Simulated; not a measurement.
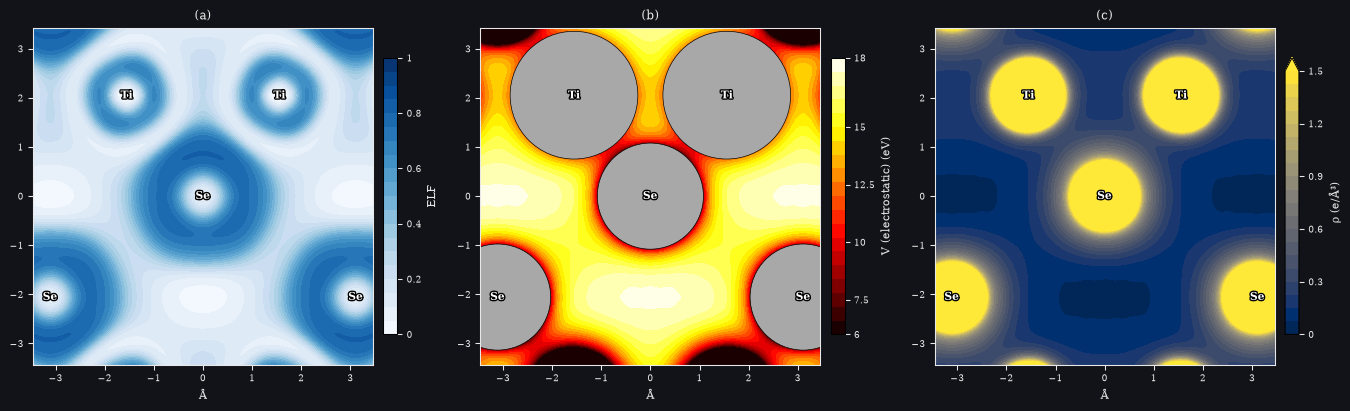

*TiSe. (a) electron localisation function; (b) electrostatic potential (local pseudopotential plus Hartree) felt by an electron; (c) valence charge density (pseudo) on the (110) plane of the conventional cell. Grey discs cover the atomic cores in the potential map.*

Space group P6₃/mmc; computed pressure about 5 GPa in this cell.

These are results of Kohn-Sham DFT of a periodic cell, PBE, built-in PAW, not measurements.

The density is the valence pseudo-density of a PAW calculation; it isn't the true density close to the nuclei.

What does the map show?

Answer.
- Atoms in the plane: Se and Ti.
- Ti–Se (2.58 Å): the density is about 0.36 e/Å³ at the midpoint; the ELF is about 0.40 at the midpoint.
- Between the atoms the lowest density in this plane is 0.05 e/Å³.
- The features right at Ti lie inside the PAW spheres, where the map follows smoothed inner orbitals and isn't to be read closely.
- Outside the cores the potential energy rises away from the atoms and is highest about 2.0 Å from the nearest atoms; its zero is arbitrary.

A run of the PBE single point behind this (4 atoms in its input) took 3.3 s (wall time) on one thread of Intel Xeon at 2.3 GHz, with a peak memory of 0.41 GiB. Command: `dft run input.yaml --threads 1 --pin off --max-ram 3584MiB --backend cpu --events-out ev --progress --plain --runs-dir out`. The host was shared, and the program was a development build.
